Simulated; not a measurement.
**GaH4+ (triplet): one geometry, many settings at distance Ga1–H4 = 3.022 Å**

Aim: run GaH4+ (triplet) at one geometry under a spread of methods and options, and see what each costs and gives.

Computed with an electronic-structure code, Gaussian basis. Level: the settings change from run to run.

29 further runs of the same task are left out: 10 for a known fault of the program, 12 that didn't finish, 7 set aside as unsound or not needed. Runs told in other sessions of the task aren't counted.

### 1 What is computed

The geometry derives from a PBE0/def2-TZVP stationary point (not a proven minimum). One bond is set to the value named and the two fragments are kept rigid. No spin-orbit coupling is included. The filled d shell of Ga may be among the frozen orbitals whatever the setting's name suggests.

5 atoms, charge 1, spin multiplicity 3.

Atoms are counted from 1 here; the program's logs count them from 0.

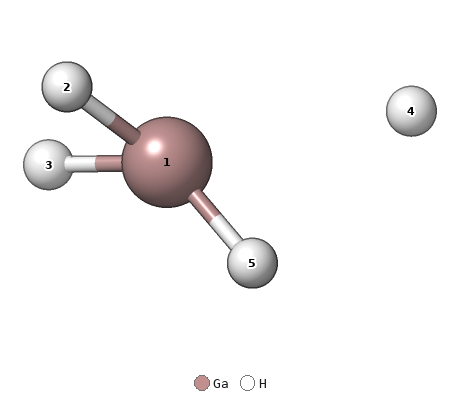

The geometry (gallium pink, hydrogen white); atoms are numbered from 1 in the order of the file.

### 2 CCSD(T) on ROHF/def2-mTZVP

in.yaml

```yaml
crystal:
  periodic: [false, false, false]
  atoms:
    - {symbol: Ga, position_ang: [0.007502, -0.007483, 0.015583]}
    - {symbol: H, position_ang: [0.660006, 0.656622, 1.369452]}
    - {symbol: H, position_ang: [-0.655013, -0.661577, 1.369464]}
    - {symbol: H, position_ang: [-1.195500, 1.192593, -2.483434]}
    - {symbol: H, position_ang: [0.671597, -0.669989, -1.333424]}
basis:
  gaussian: {orbitals: def2-mTZVP, fitting: {mean_field: def2-universal-jkfit}}
total_charge: 1
magnetization: {spin_polarized: false, initial_magnetization: 2}
correlation: {method: ccsd_t, electrons: valence}
output: {forces: true}
```

On the command line:

```sh
> dft run in.yaml --threads 1 --pin off --events-out ev --progress --plain --max-ram 2393MiB
```

Log:

```text
Functional definition: HF
  name "HF"
  cite "Fock, Z. Phys. 61, 126 (1930) doi:10.1007/BF01340294"
  parent pbe
  exchange = exact_x
  correlation = 0
338 factors; integrals over basis functions are off by at most 1.2e0 eV
mean field evaluation 1: about -52382.7926 eV, gradient 9.1e0 eV
mean field evaluation 2: about -52383.9114 eV, gradient 2.8e0 eV
mean field evaluation 4: about -52383.9883 eV, gradient 2.2e-1 eV
mean field evaluation 8: about -52383.9116 eV, gradient 2.8e0 eV
mean field evaluation 16: about -52383.6878 eV, gradient 2.7e0 eV
mean field evaluation 32: about -52380.7202 eV, gradient 2.7e0 eV
mean field -52383.98916198 eV, -1925.0760945595 hartree, gradient 1.4e-6 eV, S^2 2.000000; 3 other end points of the search recorded, 0 dependent functions left out
determinant -52383.98916198 eV, -1925.0760945595 hartree, with singles and doubles -52389.22859079 eV, -1925.2686400171 hartree
determinant -52380.90527555 eV, -1924.9627638236 hartree, with singles and doubles -52386.41931948 eV, -1925.1654012006 hartree
9 core orbitals not correlated: weight in the atoms' cores, before any rotation towards them, 1.000 or more for the frozen orbitals, at most 0.000 for the correlated occupied ones
reference -52383.98916198 eV, -1925.0760945595 hartree; 9, 7 occupied and 30, 32 virtual orbitals, 338 factors
second order -4.76555567 eV of doubles, -0.11232356 eV of singles
cycle   1  -5.23197990 eV  change   -9.9e-2 eV  update   2.0e-2
cycle   2  -5.24892960 eV  change   -1.7e-2 eV  update   6.4e-3
cycle   3  -5.25206715 eV  change   -3.1e-3 eV  update   2.5e-3
cycle   4  -5.25456445 eV  change   -2.5e-3 eV  update   1.0e-3
cycle   5  -5.25461698 eV  change   -5.3e-5 eV  update   5.5e-4
cycle   6  -5.25524890 eV  change   -6.3e-4 eV  update   2.8e-4
cycle   7  -5.25514689 eV  change    1.0e-4 eV  update   1.4e-4
cycle   8  -5.25516335 eV  change   -1.6e-5 eV  update   6.5e-5
cycle   9  -5.25513027 eV  change    3.3e-5 eV  update   3.3e-5
cycle  10  -5.25512019 eV  change    1.0e-5 eV  update   1.8e-5
cycle  11  -5.25512465 eV  change   -4.5e-6 eV  update   8.5e-6
cycle  12  -5.25512739 eV  change   -2.7e-6 eV  update   4.3e-6
cycle  13  -5.25512664 eV  change    7.6e-7 eV  update   1.8e-6
cycle  14  -5.25512687 eV  change   -2.4e-7 eV  update   7.3e-7
cycle  15  -5.25512626 eV  change    6.2e-7 eV  update   2.8e-7
perturbative correction -0.19573049 eV, -0.0071929627 hartree
the calculation of the forces begins
Total energy: -52389.44001872 eV, -1925.2764098500 hartree
Atom 0 at     0.007502    -0.007483     0.015583 Å, force     1.295058    -1.291946    -1.346462 eV/Å
Atom 1 at     0.660006     0.656622     1.369452 Å, force     0.013645     0.513429     0.304351 eV/Å
Atom 2 at    -0.655013    -0.661577     1.369464 Å, force    -0.513392    -0.014882     0.304356 eV/Å
Atom 3 at    -1.195500     1.192593    -2.483434 Å, force    -0.040494     0.040396     0.023587 eV/Å
Atom 4 at     0.671597    -0.669989    -1.333424 Å, force    -0.754817     0.753003     0.714168 eV/Å
Dipole moment:    -0.099765     0.099526     0.149581 e Å
```

Run time: 3.6 s. Hardware: 1 thread of INTEL XEON PLATINUM 8581C at 2.30GHz, shared host.

From the report: correlation -5.4509 eV; T1 0.021; largest double amplitude 0.05.

### 3 HF (ROHF)/6-31G

Edit in.yaml of step 2 so:

```diff
@@ -9,6 +9,6 @@
 basis:
-  gaussian: {orbitals: def2-mTZVP, fitting: {mean_field: def2-universal-jkfit}}
+  gaussian: {orbitals: 6-31G}
 total_charge: 1
 magnetization: {spin_polarized: false, initial_magnetization: 2}
-correlation: {method: ccsd_t, electrons: valence}
-output: {forces: true}
+hamiltonian: {xc: hf}
+output: {orbitals: {seedname: orbitals}}
```

Same command.

Log:

```text
Functional definition: HF
  name "HF"
  cite "Fock, Z. Phys. 61, 126 (1930) doi:10.1007/BF01340294"
  parent pbe
  exchange = exact_x
  correlation = 0
384 factors; integrals over basis functions are off by at most 5.3e-4 eV
mean field evaluation 1: about -52373.7256 eV, gradient 8.4e0 eV
mean field evaluation 2: about -52373.7586 eV, gradient 8.4e0 eV
mean field evaluation 4: about -52374.8024 eV, gradient 6.4e-1 eV
mean field evaluation 8: about -52374.8078 eV, gradient 2.5e-1 eV
mean field evaluation 16: about -52374.4553 eV, gradient 5.7e0 eV
mean field evaluation 32: about -52372.9347 eV, gradient 9.1e0 eV
mean field -52374.80841990 eV, -1924.7387085110 hartree, gradient 9.0e-6 eV, S^2 2.000000; 0 other end points of the search recorded, 0 dependent functions left out
reference -52374.80841990 eV, -1924.7387085110 hartree; 18, 16 occupied and 19, 21 virtual orbitals, 384 factors
Total energy: -52374.80841990 eV, -1924.7387085110 hartree
```

Run time: 0.33 s. Hardware: 1 thread of INTEL XEON PLATINUM 8581C at 2.30GHz, shared host.

### 4 BCCD(T) on ROHF/def2-SVPD

Edit in.yaml of step 3 so:

```diff
@@ -9,6 +9,6 @@
 basis:
-  gaussian: {orbitals: 6-31G}
+  gaussian: {orbitals: def2-SVPD}
 total_charge: 1
 magnetization: {spin_polarized: false, initial_magnetization: 2}
-hamiltonian: {xc: hf}
-output: {orbitals: {seedname: orbitals}}
+correlation: {method: bccd_t, electrons: outside_noble_gas}
+accuracy: high
```

Launched as before.

Log:

```text
Functional definition: HF
  name "HF"
  cite "Fock, Z. Phys. 61, 126 (1930) doi:10.1007/BF01340294"
  parent pbe
  exchange = exact_x
  correlation = 0
1372 factors; integrals over basis functions are off by at most 4.5e-9 eV
mean field evaluation 1: about -52376.2862 eV, gradient 8.8e0 eV
mean field evaluation 2: about -52376.2976 eV, gradient 8.8e0 eV
mean field evaluation 4: about -52377.4399 eV, gradient 5.6e-1 eV
mean field evaluation 8: about -52377.4477 eV, gradient 1.9e-1 eV
mean field evaluation 16: about -52377.4480 eV, gradient 1.4e-8 eV
mean field evaluation 32: about -52377.3809 eV, gradient 8.4e-1 eV
mean field evaluation 64: about -52374.4090 eV, gradient 1.2e-2 eV
mean field -52377.44804187 eV, -1924.8357128292 hartree, gradient 1.4e-8 eV, S^2 2.000000; 3 other end points of the search recorded, 0 dependent functions left out
determinant -52377.44804187 eV, -1924.8357128292 hartree, with singles and doubles -52379.96689821 eV, -1924.9282790923 hartree
determinant -52374.40902674 eV, -1924.7240310831 hartree, with singles and doubles -52377.08682193 eV, -1924.8224382413 hartree
14 core orbitals not correlated: weight in the atoms' cores, before any rotation towards them, 0.999 or more for the frozen orbitals, at most 0.001 for the correlated occupied ones
reference -52377.44804187 eV, -1924.8357128292 hartree; 4, 2 occupied and 52, 54 virtual orbitals, 1372 factors
second order -1.75659938 eV of doubles, -0.12002569 eV of singles
cycle   1  -2.47322712 eV  change   -1.4e-1 eV  update   1.9e-2
cycle   2  -2.47708268 eV  change   -3.9e-3 eV  update   6.1e-3
cycle   3  -2.47931227 eV  change   -2.2e-3 eV  update   2.3e-3
cycle   4  -2.47968339 eV  change   -3.7e-4 eV  update   7.7e-4
cycle   5  -2.47961129 eV  change    7.2e-5 eV  update   3.8e-4
cycle   6  -2.47960874 eV  change    2.6e-6 eV  update   1.9e-4
cycle   7  -2.47964519 eV  change   -3.6e-5 eV  update   1.0e-4
cycle   8  -2.47965309 eV  change   -7.9e-6 eV  update   5.3e-5
cycle   9  -2.47965495 eV  change   -1.9e-6 eV  update   2.4e-5
cycle  10  -2.47966073 eV  change   -5.8e-6 eV  update   9.7e-6
cycle  11  -2.47966128 eV  change   -5.5e-7 eV  update   3.6e-6
cycle  12  -2.47966081 eV  change    4.8e-7 eV  update   1.3e-6
cycle  13  -2.47966045 eV  change    3.5e-7 eV  update   5.0e-7
cycle  14  -2.47966049 eV  change   -3.9e-8 eV  update   1.9e-7
cycle  15  -2.47966048 eV  change    1.7e-8 eV  update   8.8e-8
cycle  16  -2.47966048 eV  change   -3.0e-9 eV  update   4.8e-8
cycle  17  -2.47966049 eV  change   -5.8e-9 eV  update   2.9e-8
cycle  18  -2.47966048 eV  change    7.8e-9 eV  update   2.2e-8
cycle  19  -2.47966046 eV  change    1.3e-8 eV  update   6.6e-8
cycle  20  -2.47966046 eV  change   6.7e-10 eV  update   2.1e-8
cycle  21  -2.47966046 eV  change   1.8e-10 eV  update   7.0e-9
cycle  22  -2.47966046 eV  change   5.0e-11 eV  update   2.7e-9
cycle  23  -2.47966046 eV  change   1.8e-10 eV  update   1.1e-9
cycle  24  -2.47966046 eV  change  -2.6e-11 eV  update  4.6e-10
perturbative correction -0.04309382 eV, -0.0015836689 hartree
Total energy: -52379.97079615 eV, -1924.9284223393 hartree
```

Run time: 7.5 s. Hardware: 1 thread of INTEL XEON PLATINUM 8581C at 2.30GHz, shared host; peak memory 0.44 GiB.

From the report: correlation -2.5228 eV; largest double amplitude 0.05.

### 5 NEVPT4(SD)(4,4)/cc-pVDZ

Edit in.yaml of step 4 so:

```diff
@@ -9,6 +9,5 @@
 basis:
-  gaussian: {orbitals: def2-SVPD}
+  gaussian: {orbitals: cc-pVDZ}
 total_charge: 1
 magnetization: {spin_polarized: false, initial_magnetization: 2}
-correlation: {method: bccd_t, electrons: outside_noble_gas}
-accuracy: high
+correlation: {method: fic_nevpt4_sd, electrons: outside_noble_gas, active_space: {window: {electrons: 4, orbitals: 4}}}
```

Launched as before.

Log:

```text
Functional definition: HF
  name "HF"
  cite "Fock, Z. Phys. 61, 126 (1930) doi:10.1007/BF01340294"
  parent pbe
  exchange = exact_x
  correlation = 0
493 factors; integrals over basis functions are off by at most 2.4e-3 eV
mean field evaluation 1: about -52382.0878 eV, gradient 8.6e0 eV
mean field evaluation 2: about -52382.0975 eV, gradient 8.6e0 eV
mean field evaluation 4: about -52383.2238 eV, gradient 4.7e-1 eV
mean field evaluation 8: about -52383.2263 eV, gradient 1.4e-1 eV
mean field evaluation 16: about -52383.1583 eV, gradient 8.4e-1 eV
mean field -52383.22672608 eV, -1925.0480755569 hartree, gradient 2.2e-6 eV, S^2 2.000000; 2 other end points of the search recorded, 0 dependent functions left out
reference -52383.22672608 eV, -1925.0480755569 hartree; 18, 16 occupied and 29, 31 virtual orbitals, 493 factors
state -52383.82970449 eV, -1925.0702346049 hartree
state -52383.82970449 eV, -1925.0702346049 hartree; corrected -52385.57360864 eV, -1925.1343219003 hartree
Total energy: -52385.57360864 eV, -1925.1343219003 hartree
```

Run time: 1.1 s. Hardware: 1 thread of INTEL XEON PLATINUM 8581C at 2.30GHz, shared host.

From the report: 18 determinants; active occupations 1.97, 1.00, 1.00, 0.03.

### 6 NEVPT4(SD)(4,4)/def2-mTZVP

Edit in.yaml of step 5 so:

```diff
@@ -9,5 +9,5 @@
 basis:
-  gaussian: {orbitals: cc-pVDZ}
+  gaussian: {orbitals: def2-mTZVP, fitting: {mean_field: def2-universal-jkfit}}
 total_charge: 1
 magnetization: {spin_polarized: false, initial_magnetization: 2}
-correlation: {method: fic_nevpt4_sd, electrons: outside_noble_gas, active_space: {window: {electrons: 4, orbitals: 4}}}
+correlation: {method: fic_nevpt4_sd, electrons: outside_noble_gas, active_space: {window: {electrons: 4, orbitals: 4}, states: [{multiplicity: 3, weights: [0.5, 1, 1, 0.5]}], root: 1}}
```

Launched as before.

Log:

```text
Functional definition: HF
  name "HF"
  cite "Fock, Z. Phys. 61, 126 (1930) doi:10.1007/BF01340294"
  parent pbe
  exchange = exact_x
  correlation = 0
338 factors; integrals over basis functions are off by at most 1.2e0 eV
mean field evaluation 1: about -52382.7926 eV, gradient 9.1e0 eV
mean field evaluation 2: about -52383.9115 eV, gradient 2.8e0 eV
mean field evaluation 4: about -52383.9883 eV, gradient 2.2e-1 eV
mean field evaluation 8: about -52383.6955 eV, gradient 2.6e0 eV
mean field -52383.98916199 eV, -1925.0760945598 hartree, gradient 1.3e-6 eV, S^2 2.000000; 2 other end points of the search recorded, 0 dependent functions left out
reference -52383.98916199 eV, -1925.0760945598 hartree; 18, 16 occupied and 30, 32 virtual orbitals, 338 factors
state -52383.59818761 eV, -1925.0617265165 hartree
state -52380.64510614 eV, -1924.9532027740 hartree
state -52380.06126799 eV, -1924.9317471178 hartree
state -52378.26340122 eV, -1924.8656767326 hartree
state -52383.59818761 eV, -1925.0617265165 hartree; corrected -52385.95168043 eV, -1925.1482157826 hartree
state -52380.64510614 eV, -1924.9532027740 hartree; corrected -52383.26355170 eV, -1925.0494288736 hartree
state -52380.06126799 eV, -1924.9317471178 hartree; corrected -52381.92366588 eV, -1925.0001889782 hartree
state -52378.26340122 eV, -1924.8656767326 hartree; corrected -52380.52135472 eV, -1924.9486549935 hartree
state -52383.99330888 eV, -1925.0762469555 hartree
state -52380.58164059 eV, -1924.9508704581 hartree
state -52379.51313068 eV, -1924.9116034433 hartree
state -52378.43250254 eV, -1924.8718910918 hartree
state -52383.99330888 eV, -1925.0762469555 hartree; corrected -52386.03367055 eV, -1925.1512288638 hartree
state -52380.58164059 eV, -1924.9508704581 hartree; corrected -52383.06469073 eV, -1925.0421208678 hartree
state -52379.51313068 eV, -1924.9116034433 hartree; corrected -52381.77380832 eV, -1924.9946818141 hartree
state -52378.43250254 eV, -1924.8718910918 hartree; corrected -52381.81355772 eV, -1924.9961425776 hartree
state -52383.99330888 eV, -1925.0762469555 hartree; corrected -52386.03367055 eV, -1925.1512288638 hartree
state -52380.58164059 eV, -1924.9508704581 hartree; corrected -52383.06469073 eV, -1925.0421208678 hartree
state -52379.51313068 eV, -1924.9116034433 hartree; corrected -52381.77380832 eV, -1924.9946818141 hartree
state -52378.43250254 eV, -1924.8718910918 hartree; corrected -52381.81355772 eV, -1924.9961425776 hartree
WARN: the results are in doubt because another end's mean lies 0.110 eV lower, and its corrected mean 0.113 eV higher
Total energy: -52383.06469073 eV, -1925.0421208678 hartree
In doubt: another end's mean lies 0.110 eV lower, and its corrected mean 0.113 eV higher
```

It took 1.4 s on 1 thread of INTEL XEON PLATINUM 8581C at 2.30GHz, shared host.

From the report: 18 determinants; active occupations (of the averaged states) 1.36, 1.08, 1.03, 0.53. The program marks this result as in doubt; its last lines say why.

### 7 CCSDT(Q) on UHF/cc-pVDZ

in.yaml

```yaml
crystal:
  periodic: [false, false, false]
  atoms:
    - {symbol: Ga, position_ang: [0.007502, -0.007483, 0.015583]}
    - {symbol: H, position_ang: [0.660006, 0.656622, 1.369452]}
    - {symbol: H, position_ang: [-0.655013, -0.661577, 1.369464]}
    - {symbol: H, position_ang: [-1.195500, 1.192593, -2.483434]}
    - {symbol: H, position_ang: [0.671597, -0.669989, -1.333424]}
basis:
  gaussian: {orbitals: cc-pVDZ, point_charges: [{charge: -1.00, position_ang: [4.922, 0.485, -0.170]}]}
total_charge: 1
magnetization: {spin_polarized: true, initial_magnetization: 2}
correlation: {method: ccsdt_q, electrons: outside_noble_gas}
output: {forces: true}
```

Same command.

Log:

```text
Functional definition: HF
  name "HF"
  cite "Fock, Z. Phys. 61, 126 (1930) doi:10.1007/BF01340294"
  parent pbe
  exchange = exact_x
  correlation = 0
920 factors; integrals over basis functions are off by at most 1.3e-7 eV
mean field evaluation 1: about -52385.2764 eV, gradient 7.6e0 eV
mean field evaluation 2: about -52385.2886 eV, gradient 7.6e0 eV
mean field evaluation 4: about -52386.3010 eV, gradient 8.5e-1 eV
mean field evaluation 8: about -52386.3329 eV, gradient 1.5e-1 eV
mean field evaluation 16: about -52385.2764 eV, gradient 7.6e0 eV
mean field evaluation 32: about -52383.2526 eV, gradient 1.8e-1 eV
mean field evaluation 64: about -52383.2554 eV, gradient 1.5e-3 eV
mean field -52386.33462711 eV, -1925.1622888133 hartree, gradient 1.9e-6 eV, S^2 2.049922; 1 other end points of the search recorded, 0 dependent functions left out
determinant -52386.33462711 eV, -1925.1622888133 hartree, with singles and doubles -52388.51976086 eV, -1925.2425909976 hartree
determinant -52383.25538861 eV, -1925.0491288858 hartree, with singles and doubles -52385.68169270 eV, -1925.1382939164 hartree
14 core orbitals not correlated: weight in the atoms' cores, before any rotation towards them, 0.999 or more for the frozen orbitals, at most 0.002 for the correlated occupied ones
reference -52386.33462711 eV, -1925.1622888133 hartree; 4, 2 occupied and 29, 31 virtual orbitals, 920 factors
second order -1.54691959 eV of doubles, -0.00000000 eV of singles
cycle   1  -1.92536236 eV  change   -3.8e-1 eV  update   5.9e-2
cycle   2  -2.17364010 eV  change   -2.5e-1 eV  update   3.1e-2
cycle   3  -2.20608808 eV  change   -3.2e-2 eV  update   1.3e-2
cycle   4  -2.21699795 eV  change   -1.1e-2 eV  update   6.3e-3
cycle   5  -2.21910929 eV  change   -2.1e-3 eV  update   3.6e-3
cycle   6  -2.22002424 eV  change   -9.1e-4 eV  update   1.7e-3
cycle   7  -2.22131808 eV  change   -1.3e-3 eV  update   8.5e-4
cycle   8  -2.22131634 eV  change    1.7e-6 eV  update   4.2e-4
cycle   9  -2.22115977 eV  change    1.6e-4 eV  update   2.1e-4
cycle  10  -2.22130810 eV  change   -1.5e-4 eV  update   1.0e-4
cycle  11  -2.22133013 eV  change   -2.2e-5 eV  update   5.7e-5
cycle  12  -2.22131961 eV  change    1.1e-5 eV  update   3.5e-5
cycle  13  -2.22128190 eV  change    3.8e-5 eV  update   2.1e-5
cycle  14  -2.22128453 eV  change   -2.6e-6 eV  update   1.2e-5
cycle  15  -2.22129377 eV  change   -9.2e-6 eV  update   5.4e-6
cycle  16  -2.22129657 eV  change   -2.8e-6 eV  update   2.3e-6
cycle  17  -2.22129625 eV  change    3.3e-7 eV  update   1.2e-6
cycle  18  -2.22129542 eV  change    8.3e-7 eV  update   7.3e-7
cycle  19  -2.22129518 eV  change    2.4e-7 eV  update   4.4e-7
perturbative correction -0.00075338 eV, -0.0000276863 hartree
the calculation of the forces begins
Total energy: -52388.55667567 eV, -1925.2439475917 hartree
Atom 0 at     0.007502    -0.007483     0.015583 Å, force     1.766628    -1.393231    -1.537636 eV/Å
Atom 1 at     0.660006     0.656622     1.369452 Å, force     0.050545     0.507875     0.504895 eV/Å
Atom 2 at    -0.655013    -0.661577     1.369464 Å, force    -0.406769     0.126355     0.297212 eV/Å
Atom 3 at    -1.195500     1.192593    -2.483434 Å, force    -0.034681     0.038595     0.018053 eV/Å
Atom 4 at     0.671597    -0.669989    -1.333424 Å, force    -0.791814     0.763847     0.671923 eV/Å
Dipole moment:     0.021833     0.153057     0.135402 e Å
```

It took 25 s on 1 thread of INTEL XEON PLATINUM 8581C at 2.30GHz, shared host; peak memory 0.52 GiB.

From the report: ⟨S²⟩ of the determinant 2.050 (pure triplet: 2.00); correlation -2.2220 eV; T1 0.024; largest double amplitude 0.06.

### 8 All runs side by side

Where basis and cores are those of an earlier FCI/cc-pVDZ run (-52385.6852 eV), and the records show the same count of frozen orbitals and kind of state, the miss against it is given; a blank cell means that this couldn't be shown. † marks a result that the program doubts.

```csv
level,correlated,functions,energy (eV),from FCI (meV),time
CCSD(T) on ROHF/def2-mTZVP,valence,48,-52389.4400,,3.6 s
HF (ROHF)/6-31G,,37,-52374.8084,,0.33 s
BCCD(T) on ROHF/def2-SVPD,outside noble gas,70,-52379.9708,,7.5 s
"NEVPT4(SD)(4,4)/cc-pVDZ",outside noble gas,47,-52385.5736,111.6,1.1 s
"NEVPT4(SD)(4,4)/def2-mTZVP (excited root 1 of an average) †",outside noble gas,48,-52383.0647,,1.4 s
CCSDT(Q) on UHF/cc-pVDZ (beside a point charge),outside noble gas,47,-52388.5567,,25 s
```

### 9 What came out

| quantity | value |
| --- | --- |
| runs | 6 |
| quickest | HF (ROHF)/6-31G, 0.33 s |
| slowest | CCSDT(Q) on UHF/cc-pVDZ (beside a point charge), 25 s |

In words: Total energies in different bases, with other cores or another treatment of relativity can't be set against each other. «valence» and «outside noble gas» are the program's key words; the logs give how many orbitals each freezes, and for Ga to Kr the 3d shell needn't follow the word's plain sense. CCSDT(Q) on UHF/cc-pVDZ (beside a point charge) took 74 times as long as HF (ROHF)/6-31G; the jobs differ in more than the method.

Hardware used for the timed runs behind this: one thread of Intel Xeon Platinum 8581C. The machines were shared with other jobs. The program was a development build.
